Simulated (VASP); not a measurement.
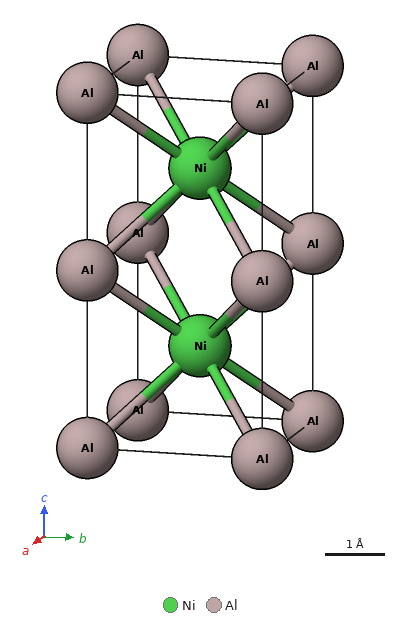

**Figure 1.** The starting structure (ball-and-stick view of the cell of the calculation, seen slightly off an axis). Near neighbours in the crystal (not all of them lie inside the picture): Ni has 8 Al at 2.69 Å; Al has 8 Ni at 2.69 Å.

# Run report: AlNi, geometry relaxation (part 1 of 2)

System: AlNi (Pm-3m, 4 atoms in the cell).
Method: Kohn-Sham DFT of a periodic cell, RPBE, DFT+U, VASP PAW PBE potentials, recommended, spin-polarised (VASP 6.6.1).

The structure derives from an entry of the Crystallography Open Database. It belongs to a series of runs on one base structure; here: volume scaled by 1.25.

INCAR:
```
SYSTEM = AlNi
PREC = Accurate ; ENCUT = 520
EDIFF = 1E-6 ; ISMEAR = -1
SIGMA = 0.02 ; LREAL = .FALSE.
LASPH = .TRUE. ; NELM = 120
ALGO = Fast ; ISIF = 2
LWAVE = .FALSE. ; LCHARG = .FALSE.
ISPIN = 2 ; MAGMOM = 1 -1 0 0
LORBIT = 11 ; LMAXMIX = 4
LDAU = .TRUE. ; LDAUTYPE = 2
LDAUL = 2 -1 ; LDAUU = 7 0
LDAUJ = 1 0 ; LDAUPRINT = 1
GGA = RP ; IBRION = 2
NSW = 40 ; EDIFFG = -0.02
```

KPOINTS:
```
regular mesh
0
G
  9 9 5
  0 0 0
```

POSCAR:
```
AlNi
1.0
    3.1034631710      0.0000000000      0.0000000000
    0.0000000000      3.1034631710      0.0000000000
    0.0000000000      0.0000000000      6.2069263420
Ni Al
2 2
Selective dynamics
Direct
    0.5000000000      0.5000000000      0.2500000000  F F F
    0.5000000000      0.5000000000      0.7500000000  T T T
    0.0000000000      0.0000000000      0.0000000000  T T T
    0.0000000000      0.0000000000      0.5000000000  T T T
```

Machine: 1 thread of AMD EPYC (Zen 4), 64 GiB of memory available, shared host.

Launched with:
```bash
cat potpaw_PBE.64/Ni/POTCAR potpaw_PBE.64/Al/POTCAR > POTCAR
mpirun -np 1 vasp_std > vasp.out
```

OSZICAR:
```
N       E                     dE             d eps       ncg     rms          rms(c)
DAV:   1     0.123280505195E+03    0.12328E+03   -0.11524E+04  3060   0.163E+03
DAV:   2    -0.651324101559E+01   -0.12979E+03   -0.12644E+03  3076   0.284E+02
DAV:   3    -0.115412366431E+02   -0.50280E+01   -0.49888E+01  3705   0.805E+01
DAV:   4    -0.116114754905E+02   -0.70239E-01   -0.70176E-01  3752   0.793E+00
DAV:   5    -0.116132377312E+02   -0.17622E-02   -0.17620E-02  3724   0.125E+00    0.785E+00
RMM:   6    -0.123832543167E+02   -0.77002E+00   -0.99446E+00  3060   0.402E+01    0.930E+00
RMM:   7    -0.114380755722E+02    0.94518E+00   -0.34922E+00  3060   0.270E+01    0.241E+00
RMM:   8    -0.114643941700E+02   -0.26319E-01   -0.42215E-01  3062   0.448E+00    0.935E-01
RMM:   9    -0.114685640155E+02   -0.41698E-02   -0.93763E-02  3088   0.307E+00    0.311E-01
RMM:  10    -0.114712266144E+02   -0.26626E-02   -0.17731E-02  3091   0.941E-01    0.147E-01
RMM:  11    -0.114718713876E+02   -0.64477E-03   -0.37730E-03  3083   0.566E-01    0.101E-01
RMM:  12    -0.114720676102E+02   -0.19622E-03   -0.16368E-03  3139   0.424E-01    0.463E-02
RMM:  13    -0.114721800199E+02   -0.11241E-03   -0.59956E-04  3103   0.175E-01    0.203E-02
RMM:  14    -0.114722084977E+02   -0.28478E-04   -0.19675E-04  3099   0.106E-01    0.150E-02
RMM:  15    -0.114722158413E+02   -0.73436E-05   -0.56585E-05  3120   0.842E-02    0.112E-02
RMM:  16    -0.114722168348E+02   -0.99349E-06   -0.19377E-05  3032   0.402E-02    0.439E-03
RMM:  17    -0.114722175208E+02   -0.68598E-06   -0.59810E-06  2545   0.188E-02
   1 F= -.11472218E+02 E0= -.11471106E+02  d E =-.114722E+02  mag=     0.0000
```

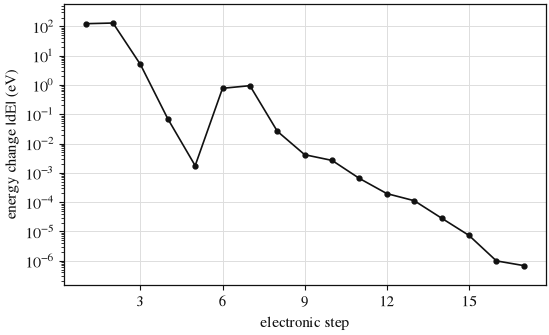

**Figure 2.** Convergence of the self-consistent field: energy change |dE| against the electronic step. It takes 17 electronic steps. The density is held fixed in the first few steps, and dE rises again when its update begins.

Parts of OUTCAR:
```
SYSTEM = AlNi
   PREC = Accurate
   ENCUT = 520
   EDIFF = 1E-6
   ISMEAR = -1
   LREAL = .FALSE.
   LASPH = .TRUE.
   NELM = 120
   ISIF = 2
   ISPIN = 2
   LORBIT = 11
   GGA = RP
   IBRION = 2
   NSW = 40
   EDIFFG = -0.02

 ion  position               nearest neighbor table
   1  0.500  0.500  0.250-   3 2.69   4 2.69   3 2.69   4 2.69   3 2.69   4 2.69   3 2.69   4 2.69

   2  0.500  0.500  0.750-   3 2.69   4 2.69   3 2.69   4 2.69   3 2.69   4 2.69   3 2.69   4 2.69

   3  0.000  0.000  0.000-   1 2.69   2 2.69   1 2.69   2 2.69   1 2.69   2 2.69   1 2.69   2 2.69
                             4 3.10   4 3.10
   4  0.000  0.000  0.500-   1 2.69   2 2.69   1 2.69   2 2.69   1 2.69   2 2.69   1 2.69   2 2.69
                             3 3.10   3 3.10

  LATTYP: Found a simple tetragonal cell.
 ALAT       =     3.1034631710
 C/A-ratio  =     2.0000000000

  Lattice vectors:

 A1 = (   3.1034631710,   0.0000000000,   0.0000000000)
 A2 = (   0.0000000000,   3.1034631710,   0.0000000000)
 A3 = (   0.0000000000,   0.0000000000,   6.2069263420)

Analysis of symmetry for initial positions (statically):
=====================================================================
 Subroutine PRICEL returns following result:

  LATTYP: Found a simple cubic cell.
 ALAT       =     3.1034631710

  Lattice vectors:

 A1 = (   3.1034631710,   0.0000000000,   0.0000000000)
 A2 = (   0.0000000000,   3.1034631710,   0.0000000000)
 A3 = (   0.0000000000,   0.0000000000,   3.1034631710)

   2 primitive cells build up your supercell.

 Routine SETGRP: Setting up the symmetry group for a
 simple tetragonal supercell.

 Subroutine GETGRP returns: Found 16 space group operations
 (whereof 16 operations were pure point group operations)
 out of a pool of 16 trial point group operations.

The static configuration has the point symmetry D_4h.

Analysis of symmetry for dynamics (positions and initial velocities):
=====================================================================
 Subroutine PRICEL returns following result:

  LATTYP: Found a simple cubic cell.
 ALAT       =     3.1034631710

  Lattice vectors:

 A1 = (   3.1034631710,   0.0000000000,   0.0000000000)
 A2 = (   0.0000000000,   3.1034631710,   0.0000000000)
 A3 = (   0.0000000000,   0.0000000000,   3.1034631710)

   2 primitive cells build up your supercell.

 Routine SETGRP: Setting up the symmetry group for a
 simple tetragonal supercell.

 Subroutine GETGRP returns: Found 16 space group operations
 (whereof 16 operations were pure point group operations)
 out of a pool of 16 trial point group operations.

The dynamic configuration has the point symmetry D_4h.

Analysis of constrained symmetry for selective dynamics:
=====================================================================
 Subroutine PRICEL returns following result:

  LATTYP: Found a simple cubic cell.
 ALAT       =     3.1034631710

  Lattice vectors:

 A1 = (   3.1034631710,   0.0000000000,   0.0000000000)
 A2 = (   0.0000000000,   3.1034631710,   0.0000000000)
 A3 = (   0.0000000000,   0.0000000000,   3.1034631710)

   2 primitive cells build up your supercell.

 Routine SETGRP: Setting up the symmetry group for a
 simple tetragonal supercell.

 Subroutine GETGRP returns: Found 16 space group operations
 (whereof 16 operations were pure point group operations)
 out of a pool of 16 trial point group operations.

The constrained configuration has the point symmetry D_4h.

Analysis of structural, dynamic, and magnetic symmetry:
=====================================================================
 Subroutine PRICEL returns following result:

  LATTYP: Found a simple cubic cell.
 ALAT       =     3.1034631710

  Lattice vectors:

 A1 = (   3.1034631710,   0.0000000000,   0.0000000000)
 A2 = (   0.0000000000,   3.1034631710,   0.0000000000)
 A3 = (   0.0000000000,   0.0000000000,   3.1034631710)

   2 primitive cells build up your supercell.

 Routine SETGRP: Setting up the symmetry group for a
 simple tetragonal supercell.

 Subroutine GETGRP returns: Found 16 space group operations
 (whereof 16 operations were pure point group operations)
 out of a pool of 16 trial point group operations.

The overall configuration has the point symmetry D_4h.

 Subroutine INISYM returns: Found 16 space group operations
 (whereof 16 operations are pure point group operations),
 and found     2 'primitive' translations

----------------------------------------------------------------------------------------

                                     Primitive cell

  volume of cell :      29.8910

  direct lattice vectors                    reciprocal lattice vectors
     3.103463171  0.000000000  0.000000000     0.322220676  0.000000000  0.000000000
     0.000000000  3.103463171  0.000000000     0.000000000  0.322220676  0.000000000
     0.000000000  0.000000000  3.103463171     0.000000000  0.000000000  0.322220676

  length of vectors
     3.103463171  3.103463171  3.103463171     0.322220676  0.322220676  0.322220676

  position of ions in fractional coordinates (direct lattice)
     0.500000000  0.500000000  0.500000000
     0.000000000  0.000000000  0.000000000

  ion indices of the primitive-cell ions
   primitive index   ion index
                 1           1
                 2           3

----------------------------------------------------------------------------------------

 KPOINTS: regular mesh

Automatic generation of k-mesh.
 Grid dimensions read from file:
 generate k-points for:    9    9    5

 Generating k-lattice:

  Cartesian coordinates                     Fractional coordinates (reciprocal lattice)
     0.035802297  0.000000000  0.000000000     0.111111111  0.000000000  0.000000000
     0.000000000  0.035802297  0.000000000     0.000000000  0.111111111  0.000000000
     0.000000000  0.000000000  0.032222068     0.000000000  0.000000000  0.200000000

  Length of vectors
     0.035802297  0.035802297  0.032222068

  Shift w.r.t. Gamma in fractional coordinates (k-lattice)
     0.000000000  0.000000000  0.000000000

 Subroutine IBZKPT returns following result:
 ===========================================

 Found     45 irreducible k-points:

 Following reciprocal coordinates:
            Coordinates               Weight
  0.000000  0.000000  0.000000      1.000000
  0.111111  0.000000  0.000000      4.000000
  0.222222  0.000000  0.000000      4.000000
  0.333333  0.000000  0.000000      4.000000
  0.444444  0.000000  0.000000      4.000000
  0.111111  0.111111  0.000000      4.000000
  0.222222  0.111111  0.000000      8.000000
  0.333333  0.111111  0.000000      8.000000
  0.444444  0.111111  0.000000      8.000000
  0.222222  0.222222  0.000000      4.000000
  0.333333  0.222222  0.000000      8.000000
  0.444444  0.222222  0.000000      8.000000
  0.333333  0.333333  0.000000      4.000000
  0.444444  0.333333  0.000000      8.000000
  0.444444  0.444444  0.000000      4.000000
  0.000000  0.000000  0.200000      2.000000
  0.111111  0.000000  0.200000      8.000000
  0.222222  0.000000  0.200000      8.000000
  0.333333  0.000000  0.200000      8.000000
  0.444444  0.000000  0.200000      8.000000
  0.111111  0.111111  0.200000      8.000000
  0.222222  0.111111  0.200000     16.000000
  0.333333  0.111111  0.200000     16.000000
  0.444444  0.111111  0.200000     16.000000
 [... further k-points ...]
   k-points           NKPTS =     45   k-points in BZ     NKDIM =     45   number of bands    NBANDS=     17
   number of dos      NEDOS =    301   number of ions     NIONS =      4
   total plane-waves  NPLWV =  27648
   dimension x,y,z NGX =    24 NGY =   24 NGZ =   48
   dimension x,y,z NGXF=    48 NGYF=   48 NGZF=   96
   ions per type =               2   2
   NGX,Y,Z   is equivalent  to a cutoff of  12.86, 12.86, 12.86 a.u.
   NGXF,Y,Z  is equivalent  to a cutoff of  25.71, 25.71, 25.71 a.u.
 SYSTEM =  AlNi
   PREC   = accura    normal or accurate (medium, high low for compatibility)
   ISTART =      0    job   : 0-new  1-cont  2-samecut
   ICHARG =      2    charge: 1-file 2-atom 10-const
   ISPIN  =      2    spin polarized calculation?
   LNONCOLLINEAR =      F non collinear calculations
   LSORBIT =      F    spin-orbit coupling
   LASPH  =      T    aspherical Exc in radial PAW
   ENCUT  =  520.0 eV  38.22 Ry    6.18 a.u.   5.77  5.77 11.54*2*pi/ulx,y,z
   NELM   =    120;   NELMIN=  2; NELMDL= -5     # of ELM steps
   EDIFF  = 0.1E-05   stopping-criterion for ELM
   LREAL  =      F    real-space projection
   EDIFFG = -.2E-01   stopping-criterion for IOM
   NSW    =     40    number of steps for IOM
   IBRION =      2    ionic relax: 0-MD 1-quasi-New 2-CG
   NFREE  =      1    steps in history (QN), initial steepest desc. (CG)
   ISIF   =      2    stress and relaxation
   ISYM   =      2    0-nonsym 1-usesym 2-fastsym
   POTIM  = 0.5000    time-step for ionic-motion
   TEBEG  =    0.0;   TEEND  =   0.0 temperature during run
   PSTRESS=    0.0 pullay stress
   NELECT =      26.0000    total number of electrons
   NUPDOWN=      -1.0000    fix difference up-down
   EMIN   =  10.00;   EMAX   =-10.00  energy-range for DOS
   EFERMI =   0.00;   METHOD = LEGACY
   ISMEAR =    -1;   SIGMA  =   0.02  broadening in eV -4-tet -1-fermi 0-gaus
   EFERMI_NEDOS =   21; number of points for ismear=-14 and -15
   IALGO  =     68    algorithm
   IMIX   =      4    mixing-type and parameters
     AMIX     =   0.40;   BMIX     =  1.00
     AMIX_MAG =   1.60;   BMIX_MAG =  1.00
  volume/ion in A,a.u.               =      14.95       100.86
  Fermi-wavevector in a.u.,A,eV,Ry     =   1.240346  2.343913 20.931979  1.538457
  Thomas-Fermi vector in A             =   2.374790
   LORBIT       =     11    0 simple, 1 ext, 2 COOP (PROOUT), +10 PAW based schemes
 LDA+U is selected, type is set to LDAUTYPE =  2
   angular momentum for each species LDAUL =     2   -1
   U (eV)           for each species LDAUU =   7.0  0.0
   J (eV)           for each species LDAUJ =   1.0  0.0
   GGA     = RP    functional components
   LHFCALC =     F    Hartree Fock is set to
   AEXX    =    0.0000 exact exchange contribution
   IVDW    =     0    specifies the selected vdW correction
   LEPSILON=     F    determine dielectric tensor
   LRPA    =     F    only Hartree local field effects (RPA)
 conjugate gradient relaxation of ions
 spin polarized calculation
 RMM-DIIS sequential band-by-band and
  energy-cutoff  :      520.00
  volume of cell :       59.78
 maximum number of plane-waves:      1625
 NGX is ok and might be reduce to    24
   NGX = 11   NGY = 11   NGZ = 23

 number of electron      26.0000041 magnetization       0.0000000

atom =   1  type =  1  l = 2

 onsite density matrix

spin component  1

  0.8712 -0.0000 -0.0000 -0.0000  0.0000
 -0.0000  0.8720 -0.0000 -0.0000 -0.0000
 -0.0000 -0.0000  0.8794 -0.0000  0.0000
 -0.0000 -0.0000 -0.0000  0.8720  0.0000
  0.0000 -0.0000  0.0000  0.0000  0.8809

spin component  2

  0.8712 -0.0000 -0.0000 -0.0000  0.0000
 -0.0000  0.8720 -0.0000 -0.0000 -0.0000
 -0.0000 -0.0000  0.8794 -0.0000  0.0000
 -0.0000 -0.0000 -0.0000  0.8720  0.0000
  0.0000 -0.0000  0.0000  0.0000  0.8809

 occupancies and eigenvectors
```
